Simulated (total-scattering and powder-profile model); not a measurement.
# SrI₂: how vibrations blur the distances

SrI₂ in the orthorhombic space group Pbca, with a = 7.900 Å, b = 15.220 Å and c = 8.220 Å. G(r) was computed for neutrons from the same positions with three strengths of thermal motion, and cut at Q = 40 Å⁻¹.

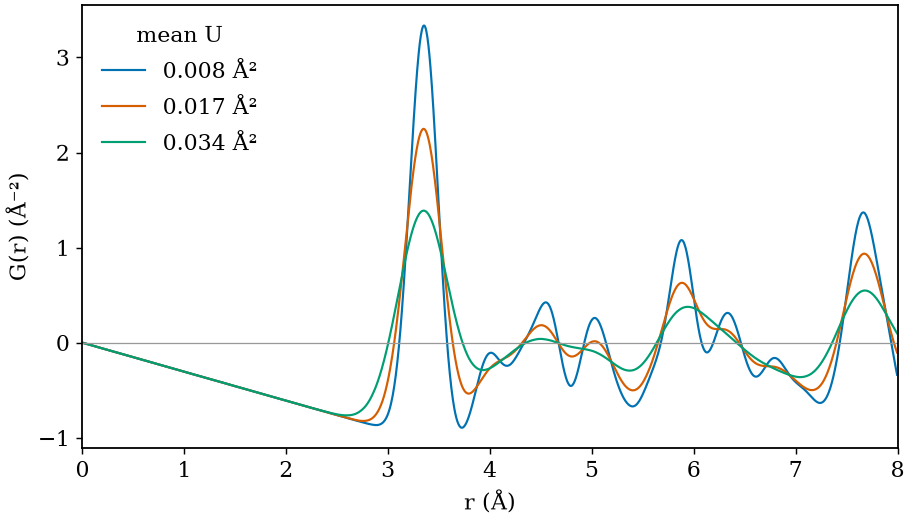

The highest peak shown, at 3.35 Å, sinks from 3.3 to 1.4 Å⁻² as the mean square displacement of the atoms (along one direction) goes from 0.008 to 0.034 Å². A pair's distance spreads by the displacements of both atoms, so its peak has the variance Uᵢ + Uⱼ; the number of pairs, and with it the area, stays. The model lets near neighbours move partly together, which keeps the first peaks sharper than the far ones.
